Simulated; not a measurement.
# SiH3+ (triplet): correlated methods under varied settings

What do other methods and options give for SiH3+ (triplet) at this geometry, and how long do they take?

Computed with an electronic-structure code, Gaussian basis. Level: the settings change from run to run.

20 further runs of the same task are left out: 2 for a known fault of the program, 10 that didn't finish, 8 set aside as unsound or not needed.

## (1) The system

The geometry is a PBE0/def2-TZVP stationary point (not a proven minimum) of the parent state, kept for this charge and spin.

4 atoms, charge 1, spin multiplicity 3.

Atoms are counted from 1 here; the program's logs count them from 0.

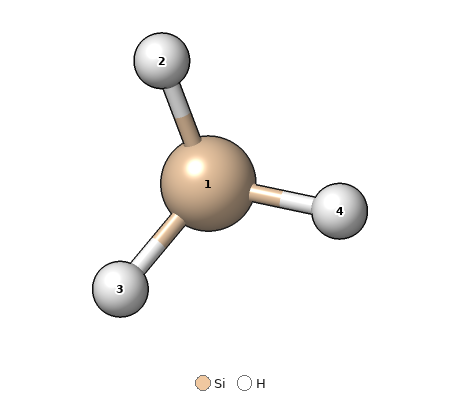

The structure; silicon light orange, hydrogen white; atoms are numbered from 1 in the order of the file.

## (2) HF/6-31G

Contents of in.yaml:

```yaml
crystal:
  periodic: [false, false, false]
  atoms:
    - {symbol: Si, position_ang: [0.000090, -0.000062, -0.043737]}
    - {symbol: H, position_ang: [1.415348, 0.014593, 0.409118]}
    - {symbol: H, position_ang: [-0.721058, 1.220018, 0.403029]}
    - {symbol: H, position_ang: [-0.696788, -1.232882, 0.406559]}
basis:
  gaussian: {orbitals: 6-31G}
total_charge: 1
magnetization: {spin_polarized: true, initial_magnetization: 2}
hamiltonian: {xc: hf}
accuracy: high
output: {orbitals: {seedname: orbitals}}
```

Started as:

```sh
> dft run in.yaml --threads 1 --pin off --events-out ev --progress --plain --max-ram 2393MiB
```

The program printed:

```text
Functional definition: HF
  name "HF"
  cite "Fock, Z. Phys. 61, 126 (1930) doi:10.1007/BF01340294"
  parent pbe
  exchange = exact_x
  correlation = 0
414 factors; integrals over basis functions are off by at most 3.4e-9 eV
mean field evaluation 1: about -7893.9966 eV, gradient 6.9e0 eV
mean field evaluation 2: about -7894.0036 eV, gradient 6.9e0 eV
mean field evaluation 4: about -7894.6471 eV, gradient 9.3e-1 eV
mean field evaluation 8: about -7894.6826 eV, gradient 4.2e-4 eV
mean field evaluation 16: about -7894.2496 eV, gradient 4.7e0 eV
mean field evaluation 32: about -7894.6699 eV, gradient 6.8e-1 eV
mean field evaluation 64: about -7894.6686 eV, gradient 1.1e-7 eV
mean field evaluation 96: about -7894.6700 eV, gradient 6.1e-2 eV
mean field evaluation 128: about -7894.6686 eV, gradient 4.7e-4 eV
mean field -7894.68244668 eV, -290.1242287074 hartree, gradient 2.1e-8 eV, S^2 2.008390; 6 other end points of the search recorded, 0 dependent functions left out
reference -7894.68244668 eV, -290.1242287074 hartree; 9, 7 occupied and 10, 12 virtual orbitals, 414 factors
Total energy: -7894.68244668 eV, -290.1242287074 hartree
```

Wall time 0.3 s (1 thread of Arm Neoverse V1, shared host).

From the report: ⟨S²⟩ of the determinant 2.008 (pure triplet: 2.00).

## (3) CCSD(T) on UHF/STO-3G

Edit in.yaml of step 2 so:

```diff
@@ -8,7 +8,6 @@
 basis:
-  gaussian: {orbitals: 6-31G}
+  gaussian: {orbitals: STO-3G}
 total_charge: 1
 magnetization: {spin_polarized: true, initial_magnetization: 2}
-hamiltonian: {xc: hf}
-accuracy: high
-output: {orbitals: {seedname: orbitals}}
+correlation: {method: ccsd_t, electrons: outside_noble_gas}
+scf: {omitted_lower_state_checks: [cluster_reference]}
```

Launched as before.

The program printed, cut to the lines that bear on the results:

```text
Functional definition: HF
  name "HF"
  cite "Fock, Z. Phys. 61, 126 (1930) doi:10.1007/BF01340294"
  parent pbe
[...]
128 factors; integrals over basis functions are off by at most 2.7e-5 eV
[...]
mean field -7806.77812518 eV, -286.8938044762 hartree, gradient 8.5e-8 eV, S^2 2.009055; 6 other end points of the search recorded, 0 dependent functions left out
5 core orbitals not correlated: weight in the atoms' cores, before any rotation towards them, 1.000 or more for the frozen orbitals, at most 0.000 for the correlated occupied ones
reference -7806.77812518 eV, -286.8938044762 hartree; 4, 2 occupied and 3, 5 virtual orbitals, 128 factors
second order -0.81974302 eV of doubles, -0.00000000 eV of singles
cycle   1  -1.13151504 eV  change   -3.1e-1 eV  update   5.6e-2
[...]
cycle  11  -1.38965426 eV  change    1.3e-7 eV  update   6.8e-7
perturbative correction -0.01994932 eV, -0.0007331239 hartree
Total energy: -7808.18772876 eV, -286.9456064523 hartree
Checks for a lower state left out: cluster_reference
```

Run time: 0.21 s. Hardware: 1 thread of Arm Neoverse V1, shared host.

From the report: ⟨S²⟩ of the determinant 2.009 (pure triplet: 2.00); correlation -1.4096 eV; T1 0.023; largest double amplitude 0.08.

## (4) CASSCF(2,9)/cc-pVDZ

Contents of in.yaml:

```yaml
crystal:
  periodic: [false, false, false]
  atoms:
    - {symbol: Si, position_ang: [0.000090, -0.000062, -0.043737]}
    - {symbol: H, position_ang: [1.415348, 0.014593, 0.409118]}
    - {symbol: H, position_ang: [-0.721058, 1.220018, 0.403029]}
    - {symbol: H, position_ang: [-0.696788, -1.232882, 0.406559]}
basis:
  gaussian: {orbitals: cc-pVDZ, fitting: {mean_field: def2-universal-jkfit}}
total_charge: 1
magnetization: {spin_polarized: false, initial_magnetization: 2}
correlation: {active_space: {window: {electrons: 2, orbitals: 9}}}
```

Same command.

The program printed:

```text
Functional definition: HF
  name "HF"
  cite "Fock, Z. Phys. 61, 126 (1930) doi:10.1007/BF01340294"
  parent pbe
  exchange = exact_x
  correlation = 0
182 factors; integrals over basis functions are off by at most 3.7e-1 eV
mean field evaluation 1: about -7895.3187 eV, gradient 8.7e0 eV
mean field evaluation 2: about -7896.0099 eV, gradient 2.8e0 eV
mean field evaluation 4: about -7896.2323 eV, gradient 9.3e-1 eV
mean field evaluation 8: about -7893.5895 eV, gradient 2.1e1 eV
mean field evaluation 16: about -7896.2424 eV, gradient 6.2e-1 eV
mean field -7896.25875129 eV, -290.1821568335 hartree, gradient 1.5e-6 eV, S^2 2.000000; 4 other end points of the search recorded, 0 dependent functions left out
reference -7896.25875129 eV, -290.1821568335 hartree; 9, 7 occupied and 24, 26 virtual orbitals, 182 factors
state -7896.34247981 eV, -290.1852338000 hartree
Total energy: -7896.34247981 eV, -290.1852338000 hartree
```

Run time: 2 s. Hardware: 1 thread of Arm Neoverse V1, shared host.

From the report: 81 determinants; active occupations 1.00, 1.00, 0.00, 0.00, 0.00, 0.00, 0.00, 0.00, 0.00.

## (5) HF/def2-mTZVP

Edit in.yaml of step 4 so:

```diff
@@ -8,5 +8,6 @@
 basis:
-  gaussian: {orbitals: cc-pVDZ, fitting: {mean_field: def2-universal-jkfit}}
+  gaussian: {orbitals: def2-mTZVP, point_charges: [{charge: 1.00, position_ang: [4.168, -0.115, 0.899]}]}
 total_charge: 1
 magnetization: {spin_polarized: false, initial_magnetization: 2}
-correlation: {active_space: {window: {electrons: 2, orbitals: 9}}}
+hamiltonian: {xc: hf}
+output: {orbitals: {seedname: orbitals}}
```

The command is unchanged.

The program printed:

```text
Functional definition: HF
  name "HF"
  cite "Fock, Z. Phys. 61, 126 (1930) doi:10.1007/BF01340294"
  parent pbe
  exchange = exact_x
  correlation = 0
292 factors; integrals over basis functions are off by at most 7.1e-4 eV
mean field evaluation 1: about -7892.0773 eV, gradient 9.6e0 eV
mean field evaluation 2: about -7892.0775 eV, gradient 9.6e0 eV
mean field evaluation 4: about -7892.8486 eV, gradient 4.9e-1 eV
mean field evaluation 8: about -7892.8514 eV, gradient 6.4e-2 eV
mean field evaluation 16: about -7892.9997 eV, gradient 2.2e-5 eV
mean field evaluation 32: about -7892.9930 eV, gradient 6.9e-4 eV
mean field -7892.99973687 eV, -290.0623902628 hartree, gradient 2.2e-5 eV, S^2 2.000000; 2 other end points of the search recorded, 0 dependent functions left out
reference -7892.99973687 eV, -290.0623902628 hartree; 9, 7 occupied and 22, 24 virtual orbitals, 292 factors
Total energy: -7892.99973687 eV, -290.0623902628 hartree
```

It took 0.24 s on 1 thread of Arm Neoverse V1, shared host.

## (6) MRCISD+Q(relaxed)(6,4)/6-31G

Edit in.yaml of step 5 so:

```diff
@@ -8,6 +8,5 @@
 basis:
-  gaussian: {orbitals: def2-mTZVP, point_charges: [{charge: 1.00, position_ang: [4.168, -0.115, 0.899]}]}
+  gaussian: {orbitals: 6-31G}
 total_charge: 1
 magnetization: {spin_polarized: false, initial_magnetization: 2}
-hamiltonian: {xc: hf}
-output: {orbitals: {seedname: orbitals}}
+correlation: {method: fic_mrcisd_q_relaxed, electrons: all, active_space: {window: {electrons: 6, orbitals: 4}}}
```

The command is unchanged.

The program printed, cut to the lines that bear on the results:

```text
Functional definition: HF
  name "HF"
  cite "Fock, Z. Phys. 61, 126 (1930) doi:10.1007/BF01340294"
  parent pbe
[...]
236 factors; integrals over basis functions are off by at most 1.8e-4 eV
[...]
mean field -7894.61334375 eV, -290.1216892216 hartree, gradient 1.5e-6 eV, S^2 2.000000; 4 other end points of the search recorded, 0 dependent functions left out
reference -7894.61334375 eV, -290.1216892216 hartree; 9, 7 occupied and 10, 12 virtual orbitals, 236 factors
state -7894.61334762 eV, -290.1216893640 hartree
contracted CI cycle   1: correlation 0.00000000 eV, 0.0000000000 hartree, residual 9.25e0 eV
contracted CI cycle   2: correlation -1.53914246 eV, -0.0565624422 hartree, residual 3.10e0 eV
contracted CI cycle   3: correlation -1.69446514 eV, -0.0622704455 hartree, residual 9.67e-1 eV
contracted CI cycle   4: correlation -1.71647494 eV, -0.0630792907 hartree, residual 4.10e-1 eV
contracted CI cycle   5: correlation -1.71923224 eV, -0.0631806196 hartree, residual 1.62e-1 eV
contracted CI cycle   6: correlation -1.71963787 eV, -0.0631955261 hartree, residual 5.75e-2 eV
contracted CI cycle   7: correlation -1.71968700 eV, -0.0631973318 hartree, residual 1.20e-2 eV
contracted CI cycle   8: correlation -1.71968917 eV, -0.0631974113 hartree, residual 3.72e-3 eV
contracted CI cycle   9: correlation -1.71968934 eV, -0.0631974177 hartree, residual 1.05e-3 eV
state -7894.61334762 eV, -290.1216893640 hartree; corrected -7896.43255227 eV, -290.1885439017 hartree
the orbitals are reached from a further start. From the first start the search ends at -7894.61334375 eV, -290.1216892216 hartree
Total energy: -7896.43255227 eV, -290.1885439017 hartree
```

It took 0.45 s on 1 thread of Arm Neoverse V1, shared host.

From the report: 16 determinants; active occupations 2.00, 2.00, 1.00, 1.00.

## (7) MP2 on ROHF/6-31G

Edit in.yaml of step 6 so:

```diff
@@ -11,2 +11,3 @@
 magnetization: {spin_polarized: false, initial_magnetization: 2}
-correlation: {method: fic_mrcisd_q_relaxed, electrons: all, active_space: {window: {electrons: 6, orbitals: 4}}}
+correlation: {method: mp2, electrons: all}
+accuracy: high
```

Launched as before.

The program printed:

```text
Functional definition: HF
  name "HF"
  cite "Fock, Z. Phys. 61, 126 (1930) doi:10.1007/BF01340294"
  parent pbe
  exchange = exact_x
  correlation = 0
414 factors; integrals over basis functions are off by at most 3.4e-9 eV
mean field evaluation 1: about -7893.9179 eV, gradient 7.7e0 eV
mean field evaluation 2: about -7893.9239 eV, gradient 7.7e0 eV
mean field evaluation 4: about -7894.5608 eV, gradient 1.3e0 eV
mean field evaluation 8: about -7894.6134 eV, gradient 3.8e-2 eV
mean field evaluation 16: about -7894.3949 eV, gradient 1.4e0 eV
mean field evaluation 32: about -7894.6134 eV, gradient 5.2e-4 eV
mean field -7894.61343840 eV, -290.1216927000 hartree, gradient 2.6e-8 eV, S^2 2.000000; 4 other end points of the search recorded, 0 dependent functions left out
mean field evaluation 64: about -7894.6824 eV, gradient 1.3e-4 eV
reference -7894.61343840 eV, -290.1216927000 hartree; 9, 7 occupied and 10, 12 virtual orbitals, 414 factors
second order -1.16331542 eV of doubles, -0.04132260 eV of singles
Total energy: -7895.81807643 eV, -290.1659623310 hartree
```

It took 0.33 s on 1 thread of Arm Neoverse V1, shared host.

## (8) CASCI(4,3)/def2-mTZVP

Edit in.yaml of step 7 so:

```diff
@@ -8,6 +8,6 @@
 basis:
-  gaussian: {orbitals: 6-31G}
+  gaussian: {orbitals: def2-mTZVP}
 total_charge: 1
 magnetization: {spin_polarized: false, initial_magnetization: 2}
-correlation: {method: mp2, electrons: all}
-accuracy: high
+correlation: {active_space: {window: {electrons: 4, orbitals: 3}, fixed_orbitals: true, states: [{multiplicity: 3, weights: [0.5, 1, 1]}]}}
+output: {forces: true}
```

The command is unchanged.

The program printed, cut to the lines that bear on the results:

```text
Functional definition: HF
  name "HF"
  cite "Fock, Z. Phys. 61, 126 (1930) doi:10.1007/BF01340294"
  parent pbe
[...]
511 factors; integrals over basis functions are off by at most 2.2e-7 eV
[...]
mean field -7896.11914092 eV, -290.1770262471 hartree, gradient 2.6e-6 eV, S^2 2.000000; 4 other end points of the search recorded, 0 dependent functions left out
reference -7896.11914092 eV, -290.1770262471 hartree; 9, 7 occupied and 22, 24 virtual orbitals, 511 factors
state -7896.11914092 eV, -290.1770262471 hartree
state -7893.67642120 eV, -290.0872579531 hartree
state -7888.73752754 eV, -289.9057569589 hartree
[...]
WARN: the results are in doubt because the forces break the atoms' symmetry
Total energy: -7892.18940768 eV, -290.0326112142 hartree
Atom 0 at     0.000090    -0.000062    -0.043737 Å, force    -0.748297    -1.348552    -4.419529 eV/Å
Atom 1 at     1.415348     0.014593     0.409118 Å, force     1.670046     0.055196     1.639873 eV/Å
Atom 2 at    -0.721058     1.220018     0.403029 Å, force    -0.823312     1.462018     1.632766 eV/Å
Atom 3 at    -0.696788    -1.232882     0.406559 Å, force    -0.098437    -0.168662     1.146890 eV/Å
Dipole moment:     0.043804     0.079654     0.399342 e Å
In doubt: the forces break the atoms' symmetry
```

It took 0.45 s on 1 thread of Arm Neoverse V1, shared host.

From the report: 9 determinants; active occupations (of the averaged states) 1.40, 1.40, 1.20. Mind the lines of doubt at the end of the log.

## (9) BCCD on ROHF/aug-cc-pVDZ

Contents of in.yaml:

```yaml
crystal:
  periodic: [false, false, false]
  atoms:
    - {symbol: Si, position_ang: [0.000090, -0.000062, -0.043737]}
    - {symbol: H, position_ang: [1.415348, 0.014593, 0.409118]}
    - {symbol: H, position_ang: [-0.721058, 1.220018, 0.403029]}
    - {symbol: H, position_ang: [-0.696788, -1.232882, 0.406559]}
basis:
  gaussian: {orbitals: aug-cc-pVDZ}
total_charge: 1
magnetization: {spin_polarized: false, initial_magnetization: 2}
correlation: {method: bccd, electrons: outside_noble_gas}
accuracy: high
```

Launched as before.

The program printed, cut to the lines that bear on the results:

```text
Functional definition: HF
  name "HF"
  cite "Fock, Z. Phys. 61, 126 (1930) doi:10.1007/BF01340294"
  parent pbe
[...]
1063 factors; integrals over basis functions are off by at most 3.3e-9 eV
[...]
mean field -7896.30136983 eV, -290.1837230361 hartree, gradient 2.7e-8 eV, S^2 2.000000; 7 other end points of the search recorded, 0 dependent functions left out
[...]
determinant -7896.30136983 eV, -290.1837230361 hartree, with singles and doubles -7899.14947726 eV, -290.2883890533 hartree
determinant -7896.03771577 eV, -290.1740339280 hartree, with singles and doubles -7899.19835407 eV, -290.2901852432 hartree
determinant -7896.30136983 eV, -290.1837230361 hartree, with singles and doubles -7899.16463669 eV, -290.2889461521 hartree
determinant -7896.03771577 eV, -290.1740339280 hartree, with singles and doubles -7899.17687758 eV, -290.2893959968 hartree
5 core orbitals not correlated: weight in the atoms' cores, before any rotation towards them, 1.000 or more for the frozen orbitals, at most 0.000 for the correlated occupied ones
reference -7896.03771577 eV, -290.1740339280 hartree; 4, 2 occupied and 45, 47 virtual orbitals, 1063 factors
second order -2.27944478 eV of doubles, -0.14940964 eV of singles
cycle   1  -3.14220422 eV  change   -3.0e-3 eV  update   3.5e-3
[...]
cycle  19  -3.13826506 eV  change  -1.1e-11 eV  update  4.0e-10
Total energy: -7899.17598084 eV, -290.2893630420 hartree
```

Run time: 7.5 s. Hardware: 1 thread of Arm Neoverse V1, shared host; peak memory 0.28 GiB.

From the report: correlation -3.1383 eV; largest double amplitude 0.05.

## (10) CASSCF(4,6)/def2-mTZVP

Edit in.yaml of step 9 so:

```diff
@@ -8,6 +8,5 @@
 basis:
-  gaussian: {orbitals: aug-cc-pVDZ}
+  gaussian: {orbitals: def2-mTZVP}
 total_charge: 1
 magnetization: {spin_polarized: false, initial_magnetization: 2}
-correlation: {method: bccd, electrons: outside_noble_gas}
-accuracy: high
+correlation: {active_space: {window: {electrons: 4, orbitals: 6}}}
```

Launched as before.

The program printed:

```text
Functional definition: HF
  name "HF"
  cite "Fock, Z. Phys. 61, 126 (1930) doi:10.1007/BF01340294"
  parent pbe
  exchange = exact_x
  correlation = 0
292 factors; integrals over basis functions are off by at most 7.1e-4 eV
mean field evaluation 1: about -7895.1766 eV, gradient 9.1e0 eV
mean field evaluation 2: about -7895.1767 eV, gradient 9.1e0 eV
mean field evaluation 4: about -7896.0448 eV, gradient 1.7e0 eV
mean field evaluation 8: about -7896.1191 eV, gradient 5.0e-2 eV
mean field evaluation 16: about -7895.8813 eV, gradient 3.2e-2 eV
mean field evaluation 32: about -7895.8813 eV, gradient 3.2e-2 eV
mean field -7896.11912586 eV, -290.1770256935 hartree, gradient 2.5e-6 eV, S^2 2.000000; 4 other end points of the search recorded, 0 dependent functions left out
reference -7896.11912586 eV, -290.1770256935 hartree; 9, 7 occupied and 22, 24 virtual orbitals, 292 factors
state -7896.97619613 eV, -290.2085224450 hartree
Total energy: -7896.97619613 eV, -290.2085224450 hartree
```

Wall time 1.7 s (1 thread of Arm Neoverse V1, shared host).

From the report: 225 determinants; active occupations 1.94, 1.01, 0.99, 0.03, 0.02, 0.00.

## (11) All runs side by side

 † marks a result that the program doubts.

```
                                           level         correlated  functions  energy (eV)    time
                                        HF/6-31G                            19   -7894.6824   0.3 s
                           CCSD(T) on UHF/STO-3G  outside noble gas         12   -7808.1877  0.21 s
                             CASSCF(2,9)/cc-pVDZ                            33   -7896.3425     2 s
           HF/def2-mTZVP (beside a point charge)                            31   -7892.9997  0.24 s
                    MRCISD+Q(relaxed)(6,4)/6-31G                all         19   -7896.4326  0.45 s
                               MP2 on ROHF/6-31G                all         19   -7895.8181  0.33 s
CASCI(4,3)/def2-mTZVP (mean of several states) †                            31   -7892.1894  0.45 s
                        BCCD on ROHF/aug-cc-pVDZ  outside noble gas         54   -7899.1760   7.5 s
                          CASSCF(4,6)/def2-mTZVP                            31   -7896.9762   1.7 s
```

## (12) Summary of results

| quantity | value |
| --- | --- |
| runs | 9 |
| quickest | CCSD(T) on UHF/STO-3G, 0.21 s |
| slowest | BCCD on ROHF/aug-cc-pVDZ, 7.5 s |

Total energies in different bases, with other cores or another treatment of relativity can't be set against each other. BCCD on ROHF/aug-cc-pVDZ took 36 times as long as CCSD(T) on UHF/STO-3G; the jobs differ in more than the method.
